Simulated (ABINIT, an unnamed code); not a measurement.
# Converging GW for BiTeI (P3m1) in ABINIT

What does each rung of G0W0 on BiTeI (P3m1) cost, and what does it buy?

Main program and level: ABINIT 10.8.3; LDA and many-body steps on it, plane waves.

**1. Set-up**

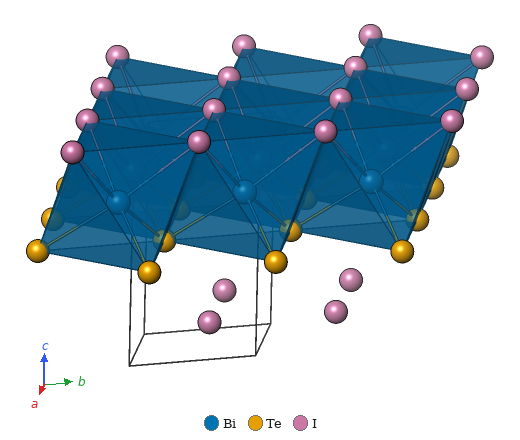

Start, viewed slightly off an axis; bismuth blue, tellurium orange, iodine pink. 2×2×1 cells are drawn. Bonds to atoms that aren't drawn are left out. Some periodic images of atoms are drawn too.

 The runs that relaxed it are not among those shown. Spin-orbit coupling is left out unless a step names it.

**2. Empty states on the mesh, 3×3×2 mesh, 648 bands**

This step: ABINIT 10.8.3; DFT, LDA, plane waves, norm-conserving pseudopotentials.

The sums over transitions need many empty states on a uniform mesh; this step solves for them.

run.abi reads:

```
acell 3*1.0 Angstrom
rprim 
  4.339000001720 -0.000000000399 0.000000000000
  -2.169500000514 3.757684228710 0.000000000000
  0.000000000000 0.000000000000 6.854000000000
ntypat 3
znucl 83 52 53
natom 3
typat 1 2 3
xred 
  -0.000000000000 -0.000000000000 0.921045105949
  0.666666666667 0.333333333333 0.674954292903
  0.333333333333 0.666666666667 0.223300591148
pp_dirpath "pseudos"
pseudos "Bi.upf, Te.upf, I.upf"
ecut 39
ngkpt 3 3 2
nshiftk 1
shiftk 0 0 0
kptopt 1
chksymbreak 0
iscf -2
irdden 1
istwfk *1
nband 648
nbdbuf 58
tolwfr 1e-09
nstep 60
prtvol 0
indata_prefix "in"
outdata_prefix "out"
tmpdata_prefix "tmp"
```

Command:

```
> OMP_NUM_THREADS=1 mpirun -n 6 abinit run.abi > log
```

Numbers of over 12 decimals in the logs are rounded to 6 here.

Log:

```text
.Version 10.8.3 of ABINIT. v10.8.2 released Aug 2026.

 Symmetries : space group P3 m 1 (#156); Bravais hP (primitive hexag.)
[... echo of the input left out ...]
== DATASET  1 ==================================================================
-   mpi_nproc: 6, omp_nthreads: 1 (-1 if OMP is not activated)

--- !DatasetInfo
iteration_state: {dtset: 1, }
dimensions: {natom: 3, nkpt: 6, mband: 648, nsppol: 1, nspinor: 1, nspden: 1, mpw: 8832, }
cutoff_energies: {ecut:  39.0, pawecutdg:  -1.0, }
[...]
6.35526    6.36748    6.36981    6.36993    6.38809    6.38843    6.41678    6.41877
   6.42567    6.44428    6.45314    6.45466    6.46275    6.47541    6.48335    6.49441
 prteigrs : prtvol=0 or 1, do not print more k-points.

== END DATASET(S) ==============================================================
================================================================================

 -outvars: echo values of variables after computation  --------
            nband         648
             nkpt           6
          spgroup         156
 [... the other variables as echoed above ...]

 Calculation completed.
```

Run time: 21 min. Hardware: 6 MPI ranks of Arm Neoverse N1, shared host; peak memory 1.3 GiB.

This step gave:

```
gap                                                           : 1.113 eV
k of the valence top                                          : 0, 0, 0.5
k of the conduction bottom                                    : 0, 0, 0.5
least direct gap                                              : 1.113 eV
k points computed                                             : 6
lowest point of the top converged band, above the valence top : 158.4546 eV
```

On this mesh the gap is 1.113 eV.

The density comes from a self-consistent run that is not shown.

**3. Screening, 3×3×2 mesh, 101 bands, screening to 95.2 eV**

The RPA dielectric matrix is built and inverted for each q.

This step: RPA screening on LDA, plane waves, norm-conserving pseudopotentials.

Changes to run.abi since step 2:

```diff
@@ -21,10 +21,11 @@
 chksymbreak 0
-iscf -2
-irdden 1
 istwfk *1
-nband 648
-nbdbuf 58
-tolwfr 1e-09
-nstep 60
-prtvol 0
+occopt 1
+irdwfk 1
+optdriver 3
+nband 101
+ecuteps 3.5
+inclvkb 2
+awtr 1
+symchi 1
 indata_prefix "in"
```

Command:

```
> OMP_NUM_THREADS=1 mpirun -n 8 abinit run.abi > log
```

Log:

```text
.Version 10.8.3 of ABINIT. v10.8.2 released Aug 2026.

 Symmetries : space group P3 m 1 (#156); Bravais hP (primitive hexag.)
[... echo of the input left out ...]
== DATASET  1 ==================================================================
-   mpi_nproc: 8, omp_nthreads: 1 (-1 if OMP is not activated)

--- !DatasetInfo
iteration_state: {dtset: 1, }
dimensions: {natom: 3, nkpt: 6, mband: 101, nsppol: 1, nspinor: 1, nspden: 1, mpw: 8832, }
cutoff_energies: {ecut:  39.0, pawecutdg:  -1.0, }
electrons: {nelect:   6.40000000E+01, charge:   0.00000000E+00, occopt:   1.00000000E+00, tsmear:   1.00000000E-02, }

 SCREENING: Calculation of the susceptibility and dielectric matrices

 Based on a program developped by R.W. Godby, V. Olevano, G. Onida, and L. Reining.
 Incorporated in ABINIT by V. Olevano, G.-M. Rignanese, and M. Torrent.
.Using double precision arithmetic ; gwpc =  8

[... cell and pseudopotentials left out ...]
--------------------------------------------------------------------------------

 ==== K-mesh for the wavefunctions ====
 Number of points in the irreducible wedge :     6
[... list of points left out ...]
 Together with  6 symmetry operations and time-reversal symmetry
 yields    18 points in the full Brillouin Zone.

 ==== Q-mesh for the screening function ====
 Number of points in the irreducible wedge :     6
[... list of points left out ...]
 Together with  6 symmetry operations and time-reversal symmetry
 yields    18 points in the full Brillouin Zone.

 setmesh: FFT mesh size selected  =    25x   25x   48
          total number of points  =        30000

 vcoul_init : cutoff-mode = AUXILIARY_FUNCTION
 q-points for optical limit:   1
     1)      0.000010    0.000020    0.000030

- screening: taking advantage of time-reversal symmetry
- Maximum band index for partially occupied states nbvw = 32
- Remaining bands to be divided among processors   nbcw = 69
- Number of bands treated by each node ~8

 Number of electrons calculated from density =   64.0000; Expected =   64.0000
 average of density, n =  0.084865
 r_s =    1.4117
 omega_plasma =   28.1009 [eV]

 calculating chi0 at frequencies [eV] :
  1    0.000000E+00    0.000000E+00
  2    0.000000E+00    2.810090E+01

--------------------------------------------------------------------------------
  q-point number  1        q = ( 0.000000, 0.000000, 0.000000) [r.l.u.]
--------------------------------------------------------------------------------
[... chi0 elements left out ...]
 For q-point:  0.000010 0.000020 0.000030
  dielectric constant =  15.6164
  dielectric constant without local fields =  18.8724

  Average fulfillment of the sum rule on Im[epsilon] for q-point    1 :     44.53  [%]
[... wings left out ...]
  q-point number  2        q = ( 0.333333, 0.000000, 0.000000) [r.l.u.]
--------------------------------------------------------------------------------
[... chi0 elements left out ...]
  Average fulfillment of the sum rule on Im[epsilon] for q-point    2 :     49.64  [%]

 [... 4 further q-points ...]
```

Run time: 50 s. Hardware: 8 MPI ranks; peak memory 1.9 GiB; 6.6 min of CPU time.

This step gave:

| Property | Result |
| --- | --- |
| ε∞ with local fields, on this mesh, along the program's q direction | 15.62 |
| the same without local fields | 18.87 |
| plasma frequency | 28.10 eV |
| plane waves in the screening matrix | 245 |

Local fields lower ε∞ by 17 %. On a Γ-centred mesh this coarse the value itself is usually too large, while a short band sum pulls it down.

**4. 101 bands, 95.2 eV**

The self-energy is evaluated for the states that the input lists, and the levels follow from it, in one-shot runs by the linearised quasiparticle equation.

This step: G0W0 on LDA, plane waves, norm-conserving pseudopotentials.

Changes to run.abi since step 3:

```diff
@@ -24,8 +24,17 @@
 irdwfk 1
-optdriver 3
+optdriver 4
 nband 101
+gwcalctyp 0
+ecutsigx 39
+symsigma 1
+nkptgw 2
+kptgw 
+  0.0000000000 0.0000000000 0.5000000000
+  0.0000000000 0.0000000000 0.0000000000
+bdgw 
+  30 35
+  30 35
 ecuteps 3.5
-inclvkb 2
-awtr 1
-symchi 1
+irdscr 1
+ppmodel 1
 indata_prefix "in"
```

Log:

```text
.Version 10.8.3 of ABINIT. v10.8.2 released Aug 2026.

 Symmetries : space group P3 m 1 (#156); Bravais hP (primitive hexag.)
[... echo of the input left out ...]
== DATASET  1 ==================================================================
-   mpi_nproc: 8, omp_nthreads: 1 (-1 if OMP is not activated)

--- !DatasetInfo
iteration_state: {dtset: 1, }
dimensions: {natom: 3, nkpt: 6, mband: 101, nsppol: 1, nspinor: 1, nspden: 1, mpw: 8832, }
cutoff_energies: {ecut:  39.0, pawecutdg:  -1.0, }
electrons: {nelect:   6.40000000E+01, charge:   0.00000000E+00, occopt:   1.00000000E+00, tsmear:   1.00000000E-02, }

 SIGMA: Calculation of the GW corrections

 Based on a program developped by R.W. Godby, V. Olevano, G. Onida, and L. Reining.
 Incorporated in ABINIT by V. Olevano, G.-M. Rignanese, and M. Torrent.
.Using double precision arithmetic ; gwpc =  8

[... cell and pseudopotentials left out ...]
--------------------------------------------------------------------------------

 ==== K-mesh for the wavefunctions ====
 Number of points in the irreducible wedge :     6
[... list of points left out ...]
 Together with  6 symmetry operations and time-reversal symmetry
 yields    18 points in the full Brillouin Zone.

 ==== Q-mesh for screening function ====
 Number of points in the irreducible wedge :     6
[... list of points left out ...]
 Together with  6 symmetry operations and time-reversal symmetry
 yields    18 points in the full Brillouin Zone.

 vcoul_init : cutoff-mode = AUXILIARY_FUNCTION
 q-points for optical limit:   1
     1)      0.000010    0.000020    0.000030
 setmesh: FFT mesh size selected  =    40x   40x   75
          total number of points  =       120000

 Number of electrons calculated from density =   64.0000; Expected =   64.0000
 average of density, n =  0.084865
 r_s =    1.4117
 omega_plasma =   28.1009 [eV]

 === KS Band Gaps ===
  >>>> For spin  1
   Minimum direct gap =   1.1126 [eV], located at k-point      :   0.0000  0.0000  0.5000
   Fundamental gap    =   1.1126 [eV], Top of valence bands at :   0.0000  0.0000  0.5000
                                       Bottom of conduction at :   0.0000  0.0000  0.5000
 SIGMA fundamental parameters:
 PLASMON POLE MODEL  1
 number of plane-waves for SigmaX                 8785
 number of plane-waves for SigmaC and W            245
 number of plane-waves for wavefunctions          8785
 number of bands                                   101
 number of independent spin polarizations            1
 number of spinorial components                      1
 number of k-points in IBZ                           6
 number of q-points in IBZ                           6
 number of symmetry operations                       6
 number of k-points in BZ                           18
 number of q-points in BZ                           18
 number of frequencies for dSigma/dE                 9
 frequency step for dSigma/dE [eV]                0.25
 number of omega for Sigma on real axis              0
 max omega for Sigma on real axis  [eV]           0.00
 zcut for avoiding poles [eV]                     0.10

 EPSILON^-1 parameters (SCR file):
 dimension of the eps^-1 matrix on file            245
 dimension of the eps^-1 matrix used               245
 number of plane-waves for wavefunctions          8785
 number of bands                                   101
 number of q-points in IBZ                           6
 number of frequencies                               2
 number of real frequencies                          1
 number of imag frequencies                          1

 matrix elements of self-energy operator (all in [eV])

 Perturbative Calculation

--- !SelfEnergy_ee
iteration_state: {dtset: 1, }
kpoint     : [   0.000,    0.000,    0.500, ]
spin       : 1
KS_gap     :    1.113
QP_gap     :    1.581
Delta_QP_KS:    0.468
data: !SigmaeeData |
     Band     E0 <VxcDFT>   SigX SigC(E0)      Z dSigC/dE  Sig(E)    E-E0       E
       30   4.036 -13.201 -15.295   1.982   0.790  -0.266 -13.290  -0.089   3.947
       31   4.036 -13.201 -15.295   1.982   0.790  -0.266 -13.290  -0.089   3.947
       32   4.650 -13.117 -14.061   1.238   0.795  -0.258 -12.883   0.233   4.883
       33   5.763 -11.988  -8.336  -2.780   0.805  -0.242 -11.287   0.701   6.464
       34   6.473 -12.278  -8.579  -2.717   0.800  -0.250 -11.493   0.786   7.259
       35   6.473 -12.278  -8.579  -2.717   0.800  -0.250 -11.493   0.786   7.259

--- !SelfEnergy_ee
iteration_state: {dtset: 1, }
kpoint     : [   0.000,    0.000,    0.000, ]
spin       : 1
KS_gap     :    2.320
QP_gap     :    2.766
Delta_QP_KS:    0.446
data: !SigmaeeData |
     Band     E0 <VxcDFT>   SigX SigC(E0)      Z dSigC/dE  Sig(E)    E-E0       E
[...]
33   6.211 -11.991  -8.406  -2.766   0.800  -0.250 -11.336   0.655   6.866
       34   6.761 -12.608  -8.877  -2.743   0.798  -0.253 -11.820   0.789   7.550
       35   6.761 -12.608  -8.877  -2.743   0.798  -0.253 -11.820   0.789   7.550

== END DATASET(S) ==============================================================
================================================================================

 -outvars: echo values of variables after computation  --------
           etotal      0.0000000000E+00
            nband         101
             nkpt           6
          spgroup         156
 [... the other variables as echoed above ...]

 Calculation completed.
```

The job ended after 14 s (8 MPI ranks; peak memory 1.5 GiB).

This step gave:

```yaml
g0w0_gap_on_the_points_computed: 1.581 eV
starting_gap_on_the_mesh: 1.113 eV
k_of_the_valence_top: 0, 0, 0.5
k_of_the_conduction_bottom: 0, 0, 0.5
z_at_the_valence_top: 0.795
z_at_the_conduction_bottom: 0.805
least_direct_g0w0_gap_on_the_computed_points: 1.581 eV
```

The gap on the mesh goes from 1.11 eV to 1.58 eV, a correction of +0.47 eV.

**5. Screening, 3×3×2 mesh, 259 bands, screening to 176.9 eV**

This step: RPA screening on LDA, plane waves, norm-conserving pseudopotentials.

Changes to run.abi since step 4:

```diff
@@ -24,17 +24,8 @@
 irdwfk 1
-optdriver 4
-nband 101
-gwcalctyp 0
-ecutsigx 39
-symsigma 1
-nkptgw 2
-kptgw 
-  0.0000000000 0.0000000000 0.5000000000
-  0.0000000000 0.0000000000 0.0000000000
-bdgw 
-  30 35
-  30 35
-ecuteps 3.5
-irdscr 1
-ppmodel 1
+optdriver 3
+nband 259
+ecuteps 6.5
+inclvkb 2
+awtr 1
+symchi 1
 indata_prefix "in"
```

Log:

```text
.Version 10.8.3 of ABINIT. v10.8.2 released Aug 2026.

 Symmetries : space group P3 m 1 (#156); Bravais hP (primitive hexag.)
[... echo of the input left out ...]
== DATASET  1 ==================================================================
-   mpi_nproc: 8, omp_nthreads: 1 (-1 if OMP is not activated)

--- !DatasetInfo
iteration_state: {dtset: 1, }
dimensions: {natom: 3, nkpt: 6, mband: 259, nsppol: 1, nspinor: 1, nspden: 1, mpw: 8832, }
cutoff_energies: {ecut:  39.0, pawecutdg:  -1.0, }
electrons: {nelect:   6.40000000E+01, charge:   0.00000000E+00, occopt:   1.00000000E+00, tsmear:   1.00000000E-02, }

 SCREENING: Calculation of the susceptibility and dielectric matrices

 Based on a program developped by R.W. Godby, V. Olevano, G. Onida, and L. Reining.
 Incorporated in ABINIT by V. Olevano, G.-M. Rignanese, and M. Torrent.
.Using double precision arithmetic ; gwpc =  8

[... cell and pseudopotentials left out ...]
--------------------------------------------------------------------------------

 ==== K-mesh for the wavefunctions ====
 Number of points in the irreducible wedge :     6
[... list of points left out ...]
 Together with  6 symmetry operations and time-reversal symmetry
 yields    18 points in the full Brillouin Zone.

 ==== Q-mesh for the screening function ====
 Number of points in the irreducible wedge :     6
[... list of points left out ...]
 Together with  6 symmetry operations and time-reversal symmetry
 yields    18 points in the full Brillouin Zone.

 setmesh: FFT mesh size selected  =    30x   30x   54
          total number of points  =        48600

 vcoul_init : cutoff-mode = AUXILIARY_FUNCTION
 q-points for optical limit:   1
     1)      0.000010    0.000020    0.000030

- screening: taking advantage of time-reversal symmetry
- Maximum band index for partially occupied states nbvw = 32
- Remaining bands to be divided among processors   nbcw = 227
- Number of bands treated by each node ~28

 Number of electrons calculated from density =   64.0000; Expected =   64.0000
 average of density, n =  0.084865
 r_s =    1.4117
 omega_plasma =   28.1009 [eV]

 calculating chi0 at frequencies [eV] :
  1    0.000000E+00    0.000000E+00
  2    0.000000E+00    2.810090E+01

--------------------------------------------------------------------------------
  q-point number  1        q = ( 0.000000, 0.000000, 0.000000) [r.l.u.]
--------------------------------------------------------------------------------
[... chi0 elements left out ...]
 For q-point:  0.000010 0.000020 0.000030
  dielectric constant =  15.6671
  dielectric constant without local fields =  18.9064

  Average fulfillment of the sum rule on Im[epsilon] for q-point    1 :     77.42  [%]
[... wings left out ...]
  q-point number  2        q = ( 0.333333, 0.000000, 0.000000) [r.l.u.]
--------------------------------------------------------------------------------
[... chi0 elements left out ...]
  Average fulfillment of the sum rule on Im[epsilon] for q-point    2 :     82.29  [%]

 [... 4 further q-points ...]
```

The job ended after 5.7 min (8 MPI ranks; peak memory 3.4 GiB; 45 min of CPU time).

This step gave:

```
ε∞ with local fields, on this mesh, along the program's q direction : 15.67
the same without local fields                                       : 18.91
plasma frequency                                                    : 28.10 eV
plane waves in the screening matrix                                 : 603
```

(Continued in part 2 of 2.)

[Paths, hosts, dates, memory and timing lines, banners, echoed tables and standing remarks are left out of the program output.]

[Logs are printed without paths, hosts, clocks, repeated set-up lines and the standing remarks that a program may print on its own settings, such as how far it seeks lower states.]

[Runs of the session that timed out or met a known fault of the program may be left out.]

[Hosts, paths, dates, database ids (printed as entryN), source tags and the programs' standing remarks are cut or masked in the printed files.]

[G0W0 gaps are taken among the corrected bands and points alone; a level outside them can change the order at an edge.]

[Where the unnamed code stands beside ABINIT at settings called matched, ABINIT's density can come from a denser mesh and the files from another edition; pairs whose starting gaps differed by over 0.03 eV were left out, so agreement reads better than it is.]
